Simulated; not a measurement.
**Mg₂ (triplet): one geometry, many settings at distance Mg1–Mg2 = 7.429 Å**

What do other methods and options give for Mg₂ (triplet) at this geometry, and how long do they take?

Method: the settings change from run to run; program: unnamed code, Gaussian basis.

25 further runs of the same task are left out: 5 for a known fault of the program, 16 that didn't finish, 4 set aside as unsound or not needed.

**1. The system**

The geometry derives from a PBE0/def2-TZVP stationary point (not a proven minimum). One bond is set to the value named and the two fragments are kept rigid.

2 atoms, charge 0, spin multiplicity 3.

Atoms are counted from 1 here; the program's logs count them from 0.

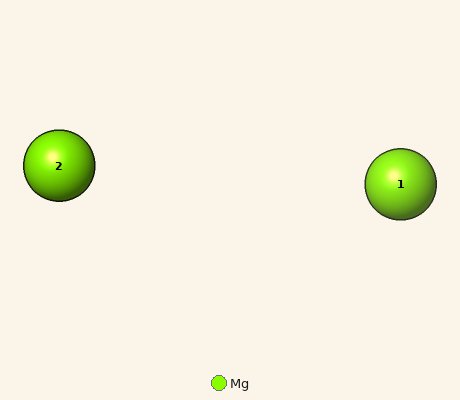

The structure; magnesium green; atoms are numbered from 1 in the order of the file.

**2. CASSCF(6,5)/6-31G***

The input, in.yaml:

```yaml
crystal:
  periodic: [false, false, false]
  atoms:
    - {symbol: Mg, position_ang: [0.000000, 0.000000, 0.000000]}
    - {symbol: Mg, position_ang: [0.000000, 0.000000, 7.429000]}
basis:
  gaussian: {orbitals: "6-31G*", point_charges: [{charge: -1.00, position_ang: [4.522, 0.617, 0.183]}]}
magnetization: {spin_polarized: false, initial_magnetization: 2}
correlation: {active_space: {window: {electrons: 6, orbitals: 5}, states: [{multiplicity: 3, weights: [1, 1, 0.5, 1]}, {multiplicity: 5, weights: [1]}]}}
output: {forces: true}
```

Command:

```bash
> dft run in.yaml --threads 1 --pin off --events-out ev --progress --plain --max-ram 2393MiB
```

The program printed:

```text
Functional definition: HF
  name "HF"
  cite "Fock, Z. Phys. 61, 126 (1930) doi:10.1007/BF01340294"
  parent pbe
  exchange = exact_x
  correlation = 0
492 factors; integrals over basis functions are off by at most 1.5e-7 eV
mean field evaluation 1: about -10858.0159 eV, gradient 4.9e0 eV
mean field evaluation 2: about -10858.0305 eV, gradient 4.9e0 eV
mean field evaluation 4: about -10854.6927 eV, gradient 8.2e0 eV
mean field evaluation 8: about -10861.0335 eV, gradient 2.2e-1 eV
mean field evaluation 16: about -10861.0401 eV, gradient 7.3e-7 eV
mean field evaluation 32: about -10861.0351 eV, gradient 2.5e-2 eV
mean field evaluation 64: about -10861.0304 eV, gradient 5.3e-2 eV
mean field evaluation 96: about -10860.9453 eV, gradient 5.4e-2 eV
mean field evaluation 128: about -10860.9444 eV, gradient 6.9e-2 eV
mean field evaluation 160: about -10860.9512 eV, gradient 1.7e-1 eV
mean field -10861.04009035 eV, -399.1358614429 hartree, gradient 3.2e-8 eV, S^2 2.000000; 13 other end points of the search recorded, 0 dependent functions left out
reference -10861.04009035 eV, -399.1358614429 hartree; 13, 11 occupied and 25, 27 virtual orbitals, 492 factors
state -10861.26282613 eV, -399.1440468320 hartree
state -10861.08115801 eV, -399.1373706515 hartree
state -10859.13965176 eV, -399.0660216130 hartree
state -10857.89040043 eV, -399.0201124734 hartree
state -10859.14084386 eV, -399.0660654219 hartree
the calculation of the forces begins
Total energy: -10859.76556763 eV, -399.0890235967 hartree
Atom 0 at     0.000000     0.000000     0.000000 Å, force     0.301474     0.041134     0.071313 eV/Å
Atom 1 at     0.000000     0.000000     7.429000 Å, force    -0.014430    -0.001969    -0.035990 eV/Å
Dipole moment:     0.400013     0.054579    -1.632122 e Å
```

Run time: 3.5 s. Hardware: 1 thread of Arm Neoverse V1, shared host.

From the report: 100 determinants; active occupations (of the averaged states) 2.00, 1.43, 1.20, 0.79, 0.57.

**3. CASSCF(2,6)/6-31G***

The input, in.yaml:

```yaml
crystal:
  periodic: [false, false, false]
  atoms:
    - {symbol: Mg, position_ang: [0.000000, 0.000000, 0.000000]}
    - {symbol: Mg, position_ang: [0.000000, 0.000000, 7.429000]}
basis:
  gaussian: {orbitals: "6-31G*", fitting: {mean_field: def2-universal-jkfit}}
magnetization: {spin_polarized: false, initial_magnetization: 2}
correlation: {active_space: {window: {electrons: 2, orbitals: 6}}}
```

The command is unchanged.

The program printed:

```text
Functional definition: HF
  name "HF"
  cite "Fock, Z. Phys. 61, 126 (1930) doi:10.1007/BF01340294"
  parent pbe
  exchange = exact_x
  correlation = 0
224 factors; integrals over basis functions are off by at most 2.7e-1 eV
mean field evaluation 1: about -10858.5802 eV, gradient 2.1e0 eV
mean field evaluation 2: about -10858.7067 eV, gradient 6.0e-1 eV
mean field evaluation 4: about -10858.7293 eV, gradient 1.6e-1 eV
mean field evaluation 8: about -10858.7322 eV, gradient 2.7e-3 eV
mean field evaluation 16: about -10860.7353 eV, gradient 8.8e-3 eV
mean field evaluation 32: about -10858.4020 eV, gradient 1.8e-1 eV
mean field evaluation 64: about -10858.7865 eV, gradient 2.5e0 eV
mean field evaluation 96: about -10858.4026 eV, gradient 1.4e-1 eV
mean field -10860.73526899 eV, -399.1246594645 hartree, gradient 2.9e-6 eV, S^2 2.000000; 17 other end points of the search recorded, 0 dependent functions left out
reference -10860.73526899 eV, -399.1246594645 hartree; 13, 11 occupied and 25, 27 virtual orbitals, 224 factors
state -10860.79789519 eV, -399.1269609349 hartree
Total energy: -10860.79789519 eV, -399.1269609349 hartree
```

Wall time 9 s (1 thread of Arm Neoverse V1, shared host).

From the report: 36 determinants; active occupations 1.00, 1.00, 0.00, 0.00, 0.00, 0.00.

**4. NEVPT2(4,7)/def2-SVP**

The input, in.yaml:

```yaml
crystal:
  periodic: [false, false, false]
  atoms:
    - {symbol: Mg, position_ang: [0.000000, 0.000000, 0.000000]}
    - {symbol: Mg, position_ang: [0.000000, 0.000000, 7.429000]}
basis:
  gaussian: {orbitals: def2-SVP, fitting: {mean_field: def2-universal-jkfit}}
magnetization: {spin_polarized: false, initial_magnetization: 2}
correlation: {method: sc_nevpt2, electrons: outside_noble_gas, active_space: {window: {electrons: 4, orbitals: 7}}}
output: {forces: true}
```

Same command.

The program printed (excerpt; [...] marks lines left out):

```text
Functional definition: HF
  name "HF"
  cite "Fock, Z. Phys. 61, 126 (1930) doi:10.1007/BF01340294"
  parent pbe
[...]
224 factors; integrals over basis functions are off by at most 2.1e-1 eV
[...]
mean field -10857.46906625 eV, -399.0046287277 hartree, gradient 3.0e-6 eV, S^2 2.000000; 17 other end points of the search recorded, 0 dependent functions left out
reference -10855.39410019 eV, -398.9283751314 hartree; 13, 11 occupied and 23, 25 virtual orbitals, 224 factors
state -10858.32049548 eV, -399.0359181751 hartree
state -10858.32049548 eV, -399.0359181751 hartree; corrected -10858.37046910 eV, -399.0377546715 hartree
state -10858.11263830 eV, -399.0282795644 hartree
state -10858.11263830 eV, -399.0282795644 hartree; corrected -10858.24618742 eV, -399.0331874041 hartree
state -10858.32049548 eV, -399.0359181751 hartree; corrected -10858.37046910 eV, -399.0377546715 hartree
[...]
Total energy: -10858.37046910 eV, -399.0377546715 hartree
Atom 0 at     0.000000     0.000000     0.000000 Å, force     0.000000    -0.000000     0.005158 eV/Å
Atom 1 at     0.000000     0.000000     7.429000 Å, force    -0.000000     0.000000    -0.005158 eV/Å
Dipole moment:     0.000000     0.000000    -0.042521 e Å
```

Run time: 6 s. Hardware: 1 thread of Arm Neoverse V1, shared host.

From the report: 151 determinants; active occupations 1.85, 1.00, 1.00, 0.05, 0.05, 0.05, 0.00.

**5. MRCISD+Q(relaxed)(4,4)/6-31++G****

The input, in.yaml:

```yaml
crystal:
  periodic: [false, false, false]
  atoms:
    - {symbol: Mg, position_ang: [0.000000, 0.000000, 0.000000]}
    - {symbol: Mg, position_ang: [0.000000, 0.000000, 7.429000]}
basis:
  gaussian: {orbitals: "6-31++G**", fitting: {mean_field: def2-universal-jkfit}}
magnetization: {spin_polarized: false, initial_magnetization: 2}
correlation: {method: fic_mrcisd_q_relaxed, electrons: outside_noble_gas, active_space: {window: {electrons: 4, orbitals: 4}}}
```

Launched as before.

The program printed (excerpt; [...] marks lines left out):

```text
Functional definition: HF
  name "HF"
  cite "Fock, Z. Phys. 61, 126 (1930) doi:10.1007/BF01340294"
  parent pbe
[...]
224 factors; integrals over basis functions are off by at most 3.4e-1 eV
[...]
mean field -10860.74320206 eV, -399.1249509997 hartree, gradient 5.6e-7 eV, S^2 2.000000; 18 other end points of the search recorded, 0 dependent functions left out
reference -10858.83531078 eV, -399.0548372881 hartree; 13, 11 occupied and 33, 35 virtual orbitals, 224 factors
state -10861.08749611 eV, -399.1376035724 hartree
contracted CI cycle   1: correlation 0.00000000 eV, 0.0000000000 hartree, residual 3.21e0 eV
contracted CI cycle   2: correlation -0.57501910 eV, -0.0211315621 hartree, residual 1.09e0 eV
contracted CI cycle   3: correlation -0.64311545 eV, -0.0236340569 hartree, residual 4.64e-1 eV
[...]
contracted CI cycle   2: correlation -0.57435172 eV, -0.0211070365 hartree, residual 1.09e0 eV
contracted CI cycle   3: correlation -0.64428410 eV, -0.0236770041 hartree, residual 4.37e-1 eV
contracted CI cycle   4: correlation -0.65557613 eV, -0.0240919784 hartree, residual 1.39e-1 eV
contracted CI cycle   5: correlation -0.65671104 eV, -0.0241336856 hartree, residual 3.28e-2 eV
contracted CI cycle   6: correlation -0.65676556 eV, -0.0241356890 hartree, residual 1.40e-2 eV
contracted CI cycle   7: correlation -0.65677511 eV, -0.0241360402 hartree, residual 3.71e-3 eV
contracted CI cycle   8: correlation -0.65677614 eV, -0.0241360778 hartree, residual 1.05e-3 eV
contracted CI cycle   9: correlation -0.65677618 eV, -0.0241360796 hartree, residual 3.32e-4 eV
state -10861.08640082 eV, -399.1375633215 hartree; corrected -10861.78015009 eV, -399.1630581369 hartree
state -10861.08749611 eV, -399.1376035724 hartree; corrected -10861.78191456 eV, -399.1631229800 hartree
Total energy: -10861.78191456 eV, -399.1631229800 hartree
```

Wall time 6 s (1 thread of Arm Neoverse V1, shared host).

From the report: 18 determinants; active occupations 1.92, 1.00, 1.00, 0.08.

**6. BCCD(T)/6-31G***

The input, in.yaml:

```yaml
crystal:
  periodic: [false, false, false]
  atoms:
    - {symbol: Mg, position_ang: [0.000000, 0.000000, 0.000000]}
    - {symbol: Mg, position_ang: [0.000000, 0.000000, 7.429000]}
basis:
  gaussian: {orbitals: "6-31G*"}
magnetization: {spin_polarized: false, initial_magnetization: 2}
hamiltonian: {xc: {name: PBE}}
correlation: {method: bccd_t, electrons: all}
```

The command is unchanged.

The program printed (excerpt; [...] marks lines left out):

```text
Functional definition: PBE
  name "PBE"
  cite "Perdew, Burke & Ernzerhof, Phys. Rev. Lett. 77, 3865 (1996) doi:10.1103/PhysRevLett.77.3865"
  parent pbe
[...]
274 factors; integrals over basis functions are off by at most 5.0e-4 eV
[...]
mean field -10878.14586065 eV, -399.7644869066 hartree, gradient 9.3e-10 eV, S^2 2.000000; 15 other end points of the search recorded, 0 dependent functions left out
[...]
reference -10860.53299438 eV, -399.1172260099 hartree; 13, 11 occupied and 25, 27 virtual orbitals, 274 factors
second order -1.04369070 eV of doubles, -0.17772851 eV of singles
cycle   1  -1.38446707 eV  change   -1.7e-1 eV  update   6.5e-2
[...]
cycle   7  -1.53451732 eV  change    6.2e-6 eV  update   3.0e-5
perturbative correction -0.01167004 eV, -0.0004288661 hartree
Total energy: -10862.07918174 eV, -399.1740473474 hartree
```

Wall time 19 s (1 thread of Arm Neoverse V1, shared host).

From the report: correlation -1.5462 eV; largest double amplitude 0.11.

**7. BCCD on ROHF/pcseg-2**

The input, in.yaml:

```yaml
crystal:
  periodic: [false, false, false]
  atoms:
    - {symbol: Mg, position_ang: [0.000000, 0.000000, 0.000000]}
    - {symbol: Mg, position_ang: [0.000000, 0.000000, 7.429000]}
basis:
  gaussian: {orbitals: pcseg-2}
magnetization: {spin_polarized: false, initial_magnetization: 2}
correlation: {method: bccd, electrons: valence, diis_vectors: 2}
accuracy: high
```

Launched as before.

The program printed (excerpt; [...] marks lines left out):

```text
Functional definition: HF
  name "HF"
  cite "Fock, Z. Phys. 61, 126 (1930) doi:10.1007/BF01340294"
  parent pbe
[...]
525 factors; integrals over basis functions are off by at most 2.1e-8 eV
[...]
mean field -10861.12305518 eV, -399.1389103443 hartree, gradient 4.9e-8 eV, S^2 2.000000; 22 other end points of the search recorded, 0 dependent functions left out
[...]
determinant -10861.12305518 eV, -399.1389103443 hartree, with singles and doubles -10862.98444388 eV, -399.2073151174 hartree
determinant -10861.12068593 eV, -399.1388232759 hartree, with singles and doubles -10862.98188405 eV, -399.2072210453 hartree
determinant -10858.99557594 eV, -399.0607269241 hartree, with singles and doubles -10862.09798465 eV, -399.1747383415 hartree
determinant -10858.90585166 eV, -399.0574296177 hartree, with singles and doubles -10862.07624267 eV, -399.1739393385 hartree
[...]
determinant -10858.61982191 eV, -399.0469182185 hartree, with singles and doubles -10861.98409630 eV, -399.1705530219 hartree
determinant -10858.58684253 eV, -399.0457062485 hartree, with singles and doubles -10861.95773832 eV, -399.1695843838 hartree
determinant -10861.12305518 eV, -399.1389103443 hartree, with singles and doubles -10862.98437145 eV, -399.2073124553 hartree
determinant -10861.12068593 eV, -399.1388232759 hartree, with singles and doubles -10862.98181098 eV, -399.2072183600 hartree
2 core orbitals not correlated: weight in the atoms' cores, before any rotation towards them, 1.000 or more for the frozen orbitals, at most 0.000 for the correlated occupied ones
reference -10861.12305518 eV, -399.1389103443 hartree; 11, 9 occupied and 25, 27 virtual orbitals, 525 factors
second order -1.47767685 eV of doubles, -0.00122079 eV of singles
cycle   1  -1.86058843 eV  change    7.3e-4 eV  update   1.0e-3
[...]
cycle  33  -1.85971325 eV  change   3.1e-10 eV  update   2.4e-9
Total energy: -10862.98276843 eV, -399.2072535456 hartree
```

Run time: 11 s. Hardware: 1 thread of Arm Neoverse V1, shared host.

From the report: correlation -1.8597 eV; largest double amplitude 0.13.

**8. BCCD(T) on ROHF/x2c-TZVPPall**

The input, in.yaml:

```yaml
crystal:
  periodic: [false, false, false]
  atoms:
    - {symbol: Mg, position_ang: [0.000000, 0.000000, 0.000000]}
    - {symbol: Mg, position_ang: [0.000000, 0.000000, 7.429000]}
basis:
  gaussian: {orbitals: x2c-TZVPPall}
magnetization: {spin_polarized: false, initial_magnetization: 2}
correlation: {method: bccd_t, electrons: outside_noble_gas}
```

Same command.

The program printed (excerpt; [...] marks lines left out):

```text
Functional definition: HF
  name "HF"
  cite "Fock, Z. Phys. 61, 126 (1930) doi:10.1007/BF01340294"
  parent pbe
[...]
558 factors; integrals over basis functions are off by at most 2.1e-4 eV
[...]
mean field -10877.99088539 eV, -399.7587916711 hartree, gradient 3.9e-6 eV, S^2 2.000000; 20 other end points of the search recorded, 0 dependent functions left out
[...]
determinant -10877.99088539 eV, -399.7587916711 hartree, with singles and doubles -10879.00831944 eV, -399.7961816828 hartree
determinant -10877.98798130 eV, -399.7586849478 hartree, with singles and doubles -10879.00218378 eV, -399.7959562014 hartree
determinant -10875.89951183 eV, -399.6819351104 hartree, with singles and doubles -10878.14390367 eV, -399.7644149889 hartree
determinant -10875.83297581 eV, -399.6794899566 hartree, with singles and doubles -10878.09890267 eV, -399.7627612329 hartree
[...]
determinant -10875.43660514 eV, -399.6649236031 hartree, with singles and doubles -10877.98638720 eV, -399.7586263656 hartree
determinant -10877.99088539 eV, -399.7587916711 hartree, with singles and doubles -10878.99039172 eV, -399.7955228513 hartree
determinant -10877.98798130 eV, -399.7586849478 hartree, with singles and doubles -10878.98562569 eV, -399.7953477029 hartree
[...]
10 core orbitals not correlated: weight in the atoms' cores, before any rotation towards them, 1.000 or more for the frozen orbitals, at most 0.000 for the correlated occupied ones
reference -10877.99088539 eV, -399.7587916711 hartree; 3, 1 occupied and 51, 53 virtual orbitals, 558 factors
second order -0.64606670 eV of doubles, -0.00001149 eV of singles
cycle   1  -0.99977094 eV  change   -2.6e-4 eV  update   7.9e-4
[...]
cycle   5  -0.99950768 eV  change    2.5e-6 eV  update   3.7e-6
perturbative correction -0.00055905 eV, -0.0000205447 hartree
Total energy: -10878.99095212 eV, -399.7955434455 hartree
Relativity: scalar
```

Run time: 13 s. Hardware: 1 thread of Arm Neoverse V1, shared host.

From the report: correlation -1.0001 eV; largest double amplitude 0.13.

**9. MP2 on UHF/6-31G***

The input, in.yaml:

```yaml
crystal:
  periodic: [false, false, false]
  atoms:
    - {symbol: Mg, position_ang: [0.000000, 0.000000, 0.000000]}
    - {symbol: Mg, position_ang: [0.000000, 0.000000, 7.429000]}
basis:
  gaussian: {orbitals: "6-31G*"}
magnetization: {spin_polarized: true, initial_magnetization: 2}
correlation: {method: mp2, electrons: outside_noble_gas}
accuracy: high
output: {forces: true}
```

Launched as before.

The program printed (excerpt; [...] marks lines left out):

```text
Functional definition: HF
  name "HF"
  cite "Fock, Z. Phys. 61, 126 (1930) doi:10.1007/BF01340294"
  parent pbe
[...]
526 factors; integrals over basis functions are off by at most 3.2e-9 eV
[...]
mean field -10860.73689839 eV, -399.1247193439 hartree, gradient 1.2e-8 eV, S^2 2.000052; 21 other end points of the search recorded, 0 dependent functions left out
10 core orbitals not correlated: weight in the atoms' cores, before any rotation towards them, 1.000 or more for the frozen orbitals, at most 0.000 for the correlated occupied ones
reference -10860.73689839 eV, -399.1247193439 hartree; 3, 1 occupied and 25, 27 virtual orbitals, 526 factors
second order -0.65016195 eV of doubles, -0.00000000 eV of singles
[...]
Total energy: -10861.38706034 eV, -399.1486123548 hartree
Atom 0 at     0.000000     0.000000     0.000000 Å, force     0.000000     0.000000     0.002406 eV/Å
Atom 1 at     0.000000     0.000000     7.429000 Å, force    -0.000000     0.000000    -0.002406 eV/Å
Dipole moment:     0.000000    -0.000000     0.035264 e Å
```

Run time: 2 s. Hardware: 1 thread of Arm Neoverse V1, shared host.

From the report: ⟨S²⟩ of the determinant 2.000 (pure triplet: 2.00).

**10. MP2 on UHF/cc-pVDZ**

Changes to in.yaml since step 9:

```diff
@@ -6,6 +6,5 @@
 basis:
-  gaussian: {orbitals: "6-31G*"}
+  gaussian: {orbitals: cc-pVDZ}
 magnetization: {spin_polarized: true, initial_magnetization: 2}
 correlation: {method: mp2, electrons: outside_noble_gas}
-accuracy: high
 output: {forces: true}
```

Same command.

The program printed (excerpt; [...] marks lines left out):

```text
Functional definition: HF
  name "HF"
  cite "Fock, Z. Phys. 61, 126 (1930) doi:10.1007/BF01340294"
  parent pbe
[...]
328 factors; integrals over basis functions are off by at most 4.6e-4 eV
[...]
mean field -10861.41256421 eV, -399.1495496048 hartree, gradient 1.5e-10 eV, S^2 2.000048; 21 other end points of the search recorded, 0 dependent functions left out
10 core orbitals not correlated: weight in the atoms' cores, before any rotation towards them, 1.000 or more for the frozen orbitals, at most 0.000 for the correlated occupied ones
reference -10861.41256421 eV, -399.1495496048 hartree; 3, 1 occupied and 23, 25 virtual orbitals, 328 factors
second order -0.62705885 eV of doubles, -0.00000000 eV of singles
[...]
Total energy: -10862.03962306 eV, -399.1725935924 hartree
Atom 0 at     0.000000     0.000000     0.000000 Å, force     0.000000    -0.000000     0.002131 eV/Å
Atom 1 at     0.000000     0.000000     7.429000 Å, force    -0.000000     0.000000    -0.002131 eV/Å
Dipole moment:     0.000000     0.000000    -0.033901 e Å
```

It took 1.5 s on 1 thread of Arm Neoverse V1, shared host.

From the report: ⟨S²⟩ of the determinant 2.000 (pure triplet: 2.00).

**11. All runs side by side**

| level | correlated | functions | energy (eV) | time |
| --- | --- | --- | --- | --- |
| CASSCF(6,5)/6-31G* (mean of several states, beside a point charge) |  | 38 | -10859.7656 | 3.5 s |
| CASSCF(2,6)/6-31G* |  | 38 | -10860.7979 | 9 s |
| NEVPT2(4,7)/def2-SVP | outside noble gas | 36 | -10858.3705 | 6 s |
| MRCISD+Q(relaxed)(4,4)/6-31++G** | outside noble gas | 46 | -10861.7819 | 6 s |
| BCCD(T)/6-31G* (on PBE orbitals) | all | 38 | -10862.0792 | 19 s |
| BCCD on ROHF/pcseg-2 | valence | 38 | -10862.9828 | 11 s |
| BCCD(T) on ROHF/x2c-TZVPPall | outside noble gas | 64 | -10878.9910 | 13 s |
| MP2 on UHF/6-31G* | outside noble gas | 38 | -10861.3871 | 2 s |
| MP2 on UHF/cc-pVDZ | outside noble gas | 36 | -10862.0396 | 1.5 s |

**12. Results**

```
quantity                                   value
    runs                                       9
quickest               MP2 on UHF/cc-pVDZ, 1.5 s
 slowest  BCCD(T)/6-31G* (on PBE orbitals), 19 s
```

In words: Total energies in different bases, with other cores or another treatment of relativity can't be set against each other. BCCD(T)/6-31G* (on PBE orbitals) took 13 times as long as MP2 on UHF/cc-pVDZ; the jobs differ in more than the method.
